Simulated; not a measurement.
# HfH2: how well frozen cores do

Aim: solve HfH2 at one geometry with full-potential LAPW, frozen-core PAW and all-electron PAW on datasets made for the crystal, and see where they agree.

Computed with an electronic-structure code (DFT PBE, scalar-relativistic, unless a step's input says otherwise).

## (1) The starting structure

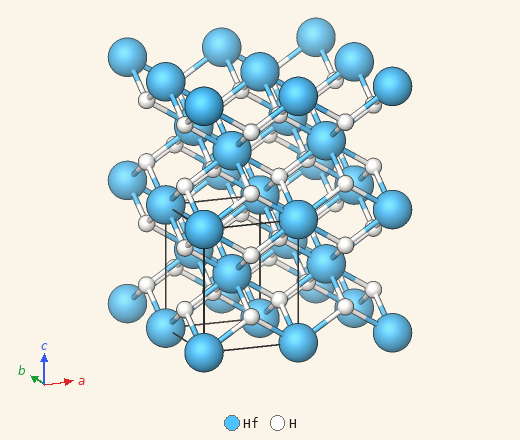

Start, viewed slightly off an axis; hafnium blue, hydrogen white. 2×2×2 cells are drawn. Atoms on the faces are drawn again on the opposite ones. The cell drawn here is the conventional one.

As a file:

```cif
data_structure
_symmetry_space_group_name_H-M 'I4/mmm'
_symmetry_Int_Tables_number 139
_cell_length_a 3.4780
_cell_length_b 3.4780
_cell_length_c 4.3610
_cell_angle_alpha 90.000
_cell_angle_beta 90.000
_cell_angle_gamma 90.000
_cell_volume 52.75
loop_
_atom_site_label
_atom_site_type_symbol
_atom_site_symmetry_multiplicity
_atom_site_Wyckoff_symbol
_atom_site_fract_x
_atom_site_fract_y
_atom_site_fract_z
_atom_site_occupancy
Hf1 Hf 2 a 0.00000 0.00000 0.00000 1
H1 H 4 d 0.00000 0.50000 0.25000 1
```

The file gives the conventional cell by its symmetry; the runs use the cell typed in the input.

Structure: COD 2310961, as refined from experiment and not relaxed.

Atoms are numbered in the order of the input: Hf1, H2, H3.

## (2) Full-potential LAPW

input.yaml

```yaml
crystal:
  lattice:
    - [-1.739, 1.739, 2.1805]
    - [1.739, -1.739, 2.1805]
    - [1.739, 1.739, -2.1805]
  atoms:
    - { symbol: Hf, position: [0.0, 0.0, 0.0] }
    - { symbol: H, position: [0.75, 0.25, 0.5] }
    - { symbol: H, position: [0.25, 0.75, 0.5] }
kpoints:
  mp_grid: { grid: [9, 9, 10] }
  band_path:
    path:
      - [0.0, 0.0, 0.0]
      - [0.0, 0.0, 0.5]
      - [0.25, 0.25, 0.25]
      - [0.0, 0.5, 0.0]
      - [0.0, 0.0, 0.0]
      - [0.5, 0.5, -0.5]
      - [0.4090109348, 0.5909890652, -0.4090109348]
      - [-0.4090109348, 0.4090109348, 0.4090109348]
      - [0.0, 0.0, 0.0]
    npoints: 8
scf:
  occupations: { method: fermi_dirac, width: 0.01 }
hamiltonian:
  xc: pbe
  pseudopotentials: { kind: all_electron, lapw: { basis_error: 0.0005 } }
output:
  forces: true
  stress: true
  eigenvalues: true
  populations: true
  dos: { projected: true, de: 0.2, e_range: [-14, 8] }
```

The program printed:

```text
Warning: crystal.symmetry: narrowed to the stabiliser of the k-point mesh — unitary ops 16 → 4; excluded 12 operations that carry a point of the 9×9×10 mesh (shift [0, 0, 0]) off the mesh (the run samples exactly the mesh kpoints.mp_grid names, as under crystal.symmetry.detect: false, and its converged state has the mesh's symmetry, not the crystal's; ε∞, the Born charges and the force constants of a linear response (`dielectric:` by the response, `phonons.method: dfpt`) are averaged over those of the crystal's operations that the state keeps within a tolerance, where `mesh_tensors`, `unaveraged_element` or `gamma_mean_max_change_ev_ang2` stands beside them; a row that `dielectric.field_direction` solves alone is averaged likewise, with nothing beside; a Γ-centred mesh of equal divisions is mapped onto itself by every operation and keeps the whole group, as does a half-shifted one under kpoints.further_shifts: images)
Hf: projections on atomic orbitals take those of the free atom 1s2 2s2 2p6 3s2 3p6 3d10 4s2 4p6 4d10 4f14 5s2 5p6 5d2 6s2, of charge +0.00 (hamiltonian.pseudopotentials.projection_atoms)
H: projections on atomic orbitals take those of the free atom 1s1, of charge +0.00 (hamiltonian.pseudopotentials.projection_atoms)
LAPW: plane waves up to 9.137 Å⁻¹, error target 5.0e-4 eV per atom; small_component_spin mean_spin; H in spheres of 0.669 Å, 1 of its electrons in bands, Dirac shells []; Hf in spheres of 1.383 Å, 42 of its electrons in bands, Dirac shells []
Engine: dft
Pseudopotentials: kind: all_electron
Pseudopotential: Hf, LAPW, valence charge 42, Koelling and Harmon's equation, gaussian nucleus
Pseudopotential: H, LAPW, valence charge 1, Koelling and Harmon's equation, gaussian nucleus
Functional definition: PBE
  parameter kappa = 0.804
  parameter beta = 0.06672455060314922
  exchange = pbe_x(kappa = kappa, mu = beta*pi^2/3)
  correlation = pbe_c(beta = beta)
Crystal: 3 atoms, lattice volume = 26.376 Å³
Basis set: ecut = 318.0896087747885 eV, 323 PW (Γ), exchange–correlation at level 2
Bands: 27, of which v1, the nominal top of the filled ones, is band 22 counted from 1 (21 counted from 0)
Symmetry: 4 space group operations
k-points: 230 of 810
Non-local potential: Hf, projectors of the file, none
Non-local potential: H, projectors of the file, none
Initial density: superposition of atomic densities (chi_scale 0.1, normalization cell, long waves kept (reshape's long-wave potential 0.00 eV rms))
Initial wavefunctions: plane waves of lowest kinetic energy (no species holds an atomic orbital)
Functional: x = pbe(κ = 0.804, μ = 0.2195149727645171), c = pbe(β = 0.06672455060314922)
iter 1 solved again at ethr=2.48e-3 eV; its pass at ethr=1.00e-1 eV (dr2=1.09e0 eV) is discarded
SCF iter   1: F=—  HF=-410284.050773 eV  |F-HF|=—  |Δ(HF+E_count)|=         —  Δρ=6.69e-2  dr2=1.09e0  ethr=2.48e-3  ⟨swp⟩=2.0  Hψ=38872  notcnv=0
preconditioner: auto → Kerker (q_TF=auto, 2.971 Å⁻¹)  [metal: Δε(μ)=0.019 eV  Ē_g=18.678 eV  σ=0.010 eV  W_gap=0.43  n_scr=14 (ndim 8)  ℏωp=36.9 eV  f_vac=0.000  D(μ)=1.37/eV (n_scr^D=14)]
SCF iter   2: F=—  HF=-410283.555975 eV  |F-HF|=—  |Δ(HF+E_count)|=   4.95e-1  Δρ=3.77e-2  dr2=3.77e-1  ethr=2.48e-3  ⟨swp⟩=3.0  Hψ=19027  notcnv=0
SCF iter   3: F=—  HF=-410283.481200 eV  |F-HF|=—  |Δ(HF+E_count)|=   7.48e-2  Δρ=1.91e-2  dr2=1.11e-1  ethr=8.57e-4  ⟨swp⟩=3.0  Hψ=19570  notcnv=0
SCF iter   4: F=—  HF=-410283.398081 eV  |F-HF|=—  |Δ(HF+E_count)|=   8.31e-2  Δρ=1.01e-2  dr2=3.31e-2  ethr=2.53e-4  ⟨swp⟩=2.4  Hψ=19190  notcnv=0
iter 5 solved again at ethr=4.61e-6 eV; its pass at ethr=7.52e-5 eV (dr2=2.03e-3 eV) is discarded
SCF iter   5: F=—  HF=-410283.403969 eV  |F-HF|=—  |Δ(HF+E_count)|=         —  Δρ=2.44e-3  dr2=2.03e-3  ethr=4.61e-6  ⟨swp⟩=2.0  Hψ=31127  notcnv=0
the basis was enlarged: its passes take 727.2 KiB over the memory plan, 1 of 1 planned eigensolver slots
SCF iter   6: F=—  HF=-410283.404204 eV  |F-HF|=—  |Δ(HF+E_count)|=   2.35e-4  Δρ=9.24e-4  dr2=2.37e-4  ethr=4.61e-6  ⟨swp⟩=2.0  Hψ=18507  notcnv=0
SCF iter   7: F=—  HF=-410283.404235 eV  |F-HF|=—  |Δ(HF+E_count)|=   3.15e-5  Δρ=1.62e-4  dr2=7.87e-6  ethr=5.39e-7  ⟨swp⟩=2.0  Hψ=18178  notcnv=0
SCF iter   8: F=—  HF=-410283.404234 eV  |F-HF|=—  |Δ(HF+E_count)|=   1.14e-6  Δρ=6.13e-5  dr2=1.26e-6  ethr=1.79e-8  ⟨swp⟩=3.0  Hψ=18646  notcnv=0
SCF iter   9: F=-410283.404234 eV  HF=-410283.404234 eV  |F-HF|=7.63e-9  |Δ(HF+E_count)|=   1.44e-7  Δρ=1.18e-5  dr2=3.22e-8  ethr=2.87e-9  ⟨swp⟩=2.0  Hψ=18178  notcnv=0
SCF 1 converged in 9 iterations: F = -410283.404234 eV  dr2 = 3.22e-8
NSCF: frozen V_eff on 65 k-points
SCF converged after 9 iterations
Free energy (F): -410283.404234 eV
Harris-Foulkes:  -410283.404234 eV  (|F-HF|=7.63e-9)
Internal energy: -410283.403930 eV  (E = F + TS)
E sigma→0 (E₀):  -410283.404082 eV
Entropy (-TS):   -0.000303 eV (-0.101 meV/atom)
Fermi energy:    18.559373 eV
--- Per-component energies (eV) ---
  E_band       = -3964.090593
  E_kinetic    = 456509.276113
  E_xc         = -8436.364892
  E_electrostatic = -858356.315152  (all electrons and nuclei)
  E_smearing   = -0.000303  (= −TS)
  E_closure    = 0.000000  (closes the sum)
  E_atoms      = -410267.897524  (free atoms, spherical and without spin; not in F)
  Σ components = -410283.404234   (vs F -410283.404234, Δ=0.00e0)
  Basis errors (estimates in eV, not in F): energy 2.2e-4 per atom: plane waves 2.0e-4 (1.2e-4 summed), levels above the bands 0.0e0, relativity 1.4e-8, radial functions 2.0e-5, core shells 7.8e-8; eigenvalues (radial functions only) 8.8e-6; not estimated: angular momenta, meshes, grids; target (lapw.basis_error) 5.0e-4; muffin-tin radii H 0.669 Å, Hf 1.383 Å
--- Forces (eV/Å), atoms counted from 1 ---
  atom   1  Hf     0.00000000     0.00000000     0.00000000
  atom   2  H     -0.00535978     0.00535978     0.00000000
  atom   3  H      0.00535978    -0.00535978     0.00000000
  max |Σ_I F_I| component: 0.00e0 eV/Å
--- Stress (GPa, compression-positive) ---
       -0.152496      -0.056124      -0.167123
       -0.056124      -0.152496      -0.167123
       -0.167123      -0.167123      -1.049022
  P = ⅓ Tr σ = -0.4513 GPa (-4.513 kbar)
--- Band table (eV; the first three rows and the last of 230) ---
  k-point 0: bands = ["-355.5204", "-355.5171", "-355.5164", "-183.3931", "-183.3830", "-183.3817", "-183.3807", "-183.3667", "-43.9452", "-12.4293", "-12.4263", "-12.3703", "5.9955", "6.0999", "6.1009", "6.1104", "6.1329", "6.1333", "6.1606", "7.2666", "17.2549", "18.0990", "18.1014", "18.9098", "20.4095", "21.7462", "29.7333"]
  k-point 1: bands = ["-355.5204", "-355.5171", "-355.5164", "-183.3931", "-183.3830", "-183.3817", "-183.3807", "-183.3667", "-43.9414", "-12.4863", "-12.4360", "-12.3906", "6.0043", "6.0979", "6.1034", "6.1116", "6.1289", "6.1301", "6.1564", "7.6097", "15.6138", "18.3895", "19.0726", "19.9980", "20.1050", "21.5874", "28.6611"]
  k-point 2: bands = ["-355.5204", "-355.5171", "-355.5164", "-183.3931", "-183.3830", "-183.3817", "-183.3807", "-183.3667", "-43.9314", "-12.6316", "-12.4615", "-12.4434", "6.0287", "6.0961", "6.1101", "6.1144", "6.1195", "6.1220", "6.1460", "8.5798", "14.0156", "18.5907", "19.2441", "19.5736", "21.8198", "22.7510", "28.2245"]
  k-point 229: bands = ["-355.5204", "-355.5171", "-355.5164", "-183.3931", "-183.3830", "-183.3817", "-183.3807", "-183.3667", "-43.8919", "-12.8950", "-12.6970", "-12.6805", "6.0894", "6.0948", "6.0964", "6.0977", "6.1167", "6.1374", "6.1391", "10.8699", "14.0593", "14.8622", "22.2842", "23.2492", "23.2967", "24.1259", "24.3598"]
--- Löwdin populations: 3 sites ---
  site symbol       q [e]
     0     Hf     71.6895
     1      H      1.1303
     2      H      1.1303
  spilling = 0.000673 (of n_electrons = 74.000000)
```

Wall time 74 s (1 thread, shared host).

Read from it: pressure -0.45 GPa; no gap; largest force 0.008 eV/Å.

At the corners of the path (eV, zero at the Fermi level):

```tsv
point	band 19	band 20	band 21	band 22	band 23	band 24	band 25
Γ	-12.40	-11.29	-1.30	-0.46	-0.46	0.35	1.85
X	-12.43	-6.69	-5.82	-4.12	3.94	4.15	5.25
P	-12.44	-6.31	-6.31	-2.44	1.21	3.98	4.73
N	-12.41	-8.43	-5.26	-0.80	0.58	3.79	4.53
Γ	-12.40	-11.29	-1.30	-0.46	-0.46	0.35	1.85
M	-12.42	-7.74	-4.42	-3.79	4.54	4.67	4.67
S	-12.42	-7.53	-4.78	-3.31	2.73	3.65	4.10
S0	-12.42	-7.53	-4.78	-3.31	2.73	3.65	4.10
Γ	-12.40	-11.29	-1.30	-0.46	-0.46	0.35	1.85
```

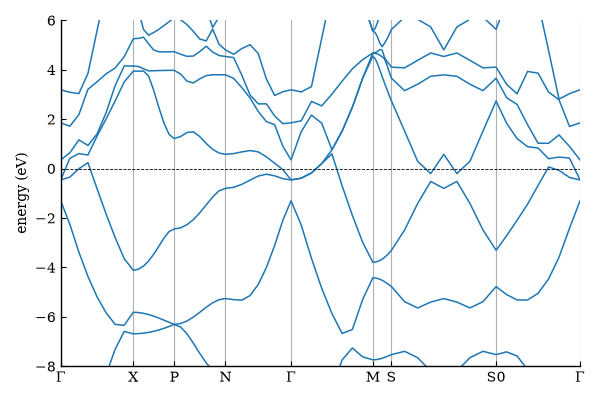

Bands along the path, counted from its Fermi level.

States per cell in windows of 1 eV (zero at the Fermi level; grid of 0.20 eV, so sharp peaks spill over the borders):

```tsv
from	to	total	Hf 5d	H 1s	Hf 6s
-10	-9	0.21	0.02	0.10	0.08
-9	-8	0.47	0.11	0.22	0.11
-8	-7	0.84	0.32	0.40	0.09
-7	-6	0.83	0.34	0.44	0.02
-6	-5	1.28	0.47	0.74	0.02
-5	-4	0.20	0.09	0.11	0.00
-4	-3	0.16	0.12	0.03	0.01
-3	-2	0.55	0.49	0.02	0.02
-2	-1	0.65	0.61	0.01	0.01
-1	0	0.66	0.63	0.01	0.01
0	1	0.86	0.82	0.01	0.02
1	2	1.18	1.06	0.03	0.05
2	3	0.94	0.83	0.03	0.03
3	4	1.56	1.29	0.07	0.12
4	5	1.49	1.03	0.12	0.23
```

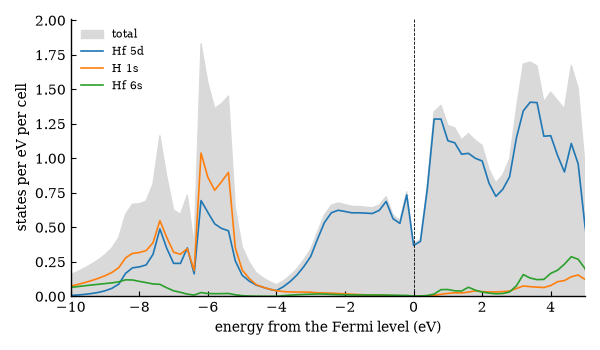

Density of states, total and projected.

## (3) Frozen-core PAW

Edit input.yaml of step 2 so:

```diff
@@ -27,3 +27,3 @@
   xc: pbe
-  pseudopotentials: { kind: all_electron, lapw: { basis_error: 0.0005 } }
+  pseudopotentials: { kind: paw }
 output:
@@ -32,3 +32,5 @@
   eigenvalues: true
+  efg: { contact_densities: true }
   populations: true
+  bader: true
   dos: { projected: true, de: 0.2, e_range: [-14, 8] }
```

The program printed, cut to the lines that bear on the results:

```text
Warning: crystal.symmetry: narrowed to the stabiliser of the k-point mesh — unitary ops 16 → 4; excluded 12 operations that carry a point of the 9×9×10 mesh (shift [0, 0, 0]) off the mesh (the run samples exactly the mesh kpoints.mp_grid names, as under crystal.symmetry.detect: false, and [...]
Hf: output.efg is read without spin–orbit coupling, which moves field gradients at and beside such atoms by some per cent and up to a factor of two; PAW files take it under magnetization.noncollinear and magnetization.spin_orbit
[...]
Pseudopotentials: kind: paw
Pseudopotential: Hf, paw, valence charge 26, recommended cutoff 420 eV (normal)
Pseudopotential: H, paw, valence charge 1, recommended cutoff 420 eV (normal)
Functional definition: PBE
[...]
Crystal: 3 atoms, lattice volume = 26.376 Å³
Basis set: ecut = 420 eV, 519 PW (Γ), exchange–correlation on 48×48×48 points (8 copies of the dense FFT grid, shifted against one another)
[...]
  atom   1  Hf V_zz =    -3.461490   η = 0.1289   by run symmetry: allowed
            electrostatic potential = -14181.190666 V   contact ρ = 7528514.221446 e/Å³
  atom   2  H  V_zz =    -0.005531   η = 0.6437   by run symmetry: allowed
            electrostatic potential = -51.396430 V   contact ρ = 2.984902 e/Å³
  atom   3  H  V_zz =    -0.005531   η = 0.6437   by run symmetry: allowed
            electrostatic potential = -51.396430 V   contact ρ = 2.984902 e/Å³
--- Band table (eV; the first three rows and the last of 230) ---
  k-point 0: bands = ["-44.2027", "-12.6899", "-12.6868", "-12.6304", "5.7382", "5.8437", "5.8448", "5.8542", "5.8762", "5.8767", "5.9045", "7.0043", "16.9876", "17.8380", "17.8404", "18.6490", "20.1479", "21.4856"]
[...]
--- Löwdin populations: 3 sites ---
  site symbol       q [e]
     0     Hf     25.6888
     1      H      1.1292
     2      H      1.1292
  spilling = 0.001887 (of n_electrons = 28.000000)
--- Bader charges: 3 sites ---
  site symbol  charge [e]  shift [e]
     0     Hf      1.5124     0.0004
     1      H     -0.7562     0.0002
     2      H     -0.7562     0.0002
  estimated error of the sums over rays = 2.2e-4 e
```

Wall time 37 s (1 thread, shared host).

This run gives: pressure -0.46 GPa; no gap; largest force 0.008 eV/Å; Vzz Hf1 -3.5, H2 0.0 (10²¹ V/m²).

```tsv
atom	Bader charge (e)	basin volume (Å³)
Hf1	+1.51	14.33
H2	-0.76	6.02
```

## (4) All-electron PAW on datasets made for the crystal

Edit input.yaml of step 3 so:

```diff
@@ -27,3 +27,3 @@
   xc: pbe
-  pseudopotentials: { kind: paw }
+  pseudopotentials: { kind: all_electron, datasets: crystal }
 output:
@@ -33,4 +33 @@
   efg: { contact_densities: true }
-  populations: true
-  bader: true
-  dos: { projected: true, de: 0.2, e_range: [-14, 8] }
```

The program printed, cut to the lines that bear on the results:

```text
Warning: crystal.symmetry: narrowed to the stabiliser of the k-point mesh — unitary ops 16 → 4; excluded 12 operations that carry a point of the 9×9×10 mesh (shift [0, 0, 0]) off the mesh (the run samples exactly the mesh kpoints.mp_grid names, as under crystal.symmetry.detect: false, and [...]
band count auto-derived: 20 (N_el = 28.0; filled up to band 14; 18 by the electrons, moments and atoms)
Hf: output.efg is read without spin–orbit coupling, which moves field gradients at and beside such atoms by some per cent and up to a factor of two; PAW files take it under magnetization.noncollinear and magnetization.spin_orbit
[...]
Pseudopotentials: kind: all_electron
Pseudopotential: Hf, paw, valence charge 26, recommended cutoff 420 eV (normal), Koelling and Harmon's equation, gaussian nucleus
Pseudopotential: H, paw, valence charge 1, recommended cutoff 420 eV (normal), Koelling and Harmon's equation, gaussian nucleus
Functional definition: PBE
[...]
Crystal: 3 atoms, lattice volume = 26.376 Å³
[...]
  atom   2  H     -0.00536051     0.00536051     0.00000000
  atom   3  H      0.00536051    -0.00536051     0.00000000
[...]
--- Stress (GPa, compression-positive) ---
       -0.153703      -0.056204      -0.167004
       -0.056204      -0.153703      -0.167004
       -0.167004      -0.167004      -1.050712
  P = ⅓ Tr σ = -0.4527 GPa (-4.527 kbar)
--- PAW observables at the nuclei: V_zz in 10²¹ V/m², potentials from the cell's mean, atoms counted from 1 ---
  atom   1  Hf V_zz =    -3.588699   η = 0.1258   by run symmetry: allowed
            electrostatic potential = -14181.175188 V   contact ρ = 7525109.806725 e/Å³
  atom   2  H  V_zz =    -0.003939   η = 0.6054   by run symmetry: allowed
            electrostatic potential = -51.421034 V   contact ρ = 2.987078 e/Å³
  atom   3  H  V_zz =    -0.003939   η = 0.6054   by run symmetry: allowed
            electrostatic potential = -51.421034 V   contact ρ = 2.987078 e/Å³
--- Band table (eV; the first three rows and the last of 230) ---
  k-point 0: bands = ["-43.9454", "-12.4295", "-12.4265", "-12.3704", "5.9954", "6.0995", "6.1005", "6.1103", "6.1327", "6.1332", "6.1602", "7.2666", "17.2548", "18.0988", "18.1012", "18.9097", "20.4093", "21.7461"]
[...]
```

It took 71 s on 1 thread, shared host.

This run gives: pressure -0.45 GPa; no gap; largest force 0.008 eV/Å; Vzz Hf1 -3.6, H2 0 (by symmetry or below 0.004) (10²¹ V/m²).

```tsv
atom	contact density (e/Å³)
Hf1	7525110
H2	2.987078
```

## (5) Comparison

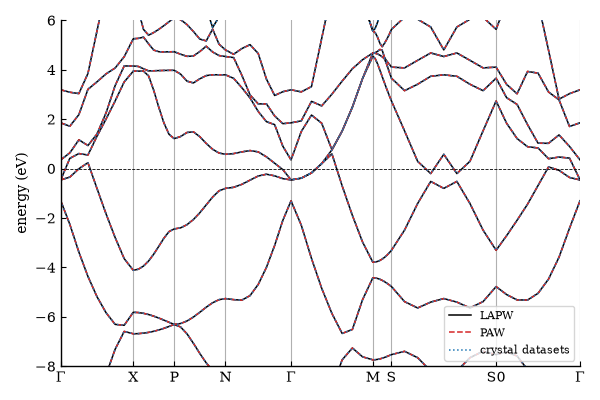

Bands of 3 runs (LAPW; PAW; crystal datasets) drawn together, counted from each run's Fermi level.

| method | pressure (GPa) | largest force (eV/Å) | Vzz Hf1 (10²¹ V/m²) | Vzz H2 (10²¹ V/m²) | SCF cycles, all passes |
| --- | --- | --- | --- | --- | --- |
| LAPW | -0.45 | 0.008 | – | – | 9 |
| PAW | -0.46 | 0.008 | -3.46 | -0.01 | 6 |
| crystal datasets | -0.45 | 0.008 | -3.59 | 0.00 | 11 |

## (6) Results

```
           quantity                                               value
           pressure   LAPW -0.45, PAW -0.46, crystal datasets -0.45 GPa
         gap (LAPW)                                                none
      largest force  LAPW 0.008, PAW 0.008, crystal datasets 0.008 eV/Å
Bader charges (PAW)                               Hf1 +1.51, H2 -0.76 e
```

The pressure is within half a GPa of zero, so the volume is close to equilibrium at this level. Bands cross the Fermi level: the crystal is a metal at this level. Within 0.3 eV of the Fermi level the largest projected share is Hf 5d (98 %). The projection holds only the free atom's occupied shells (Hf 6s, Hf 5d, H 1s in this range). The field gradient at Hf1, the largest by crystal datasets, is -3.46 by PAW and -3.59 by crystal datasets (10²¹ V/m²), within 5 %. No spin–orbit coupling: at heavy atoms the gradients can be off by tens of per cent for that reason. PAW lies -0.01 GPa from LAPW in pressure. LAPW took about 2 times as long as PAW (74 s against 37 s, on a shared host and with the outputs that each input asks for). Spin-orbit coupling is left out, though the cell holds Hf; in elements this heavy it can shift bands and gaps by tenths of an eV. The k mesh doesn't keep the crystal's whole symmetry, which leaves small spurious terms.
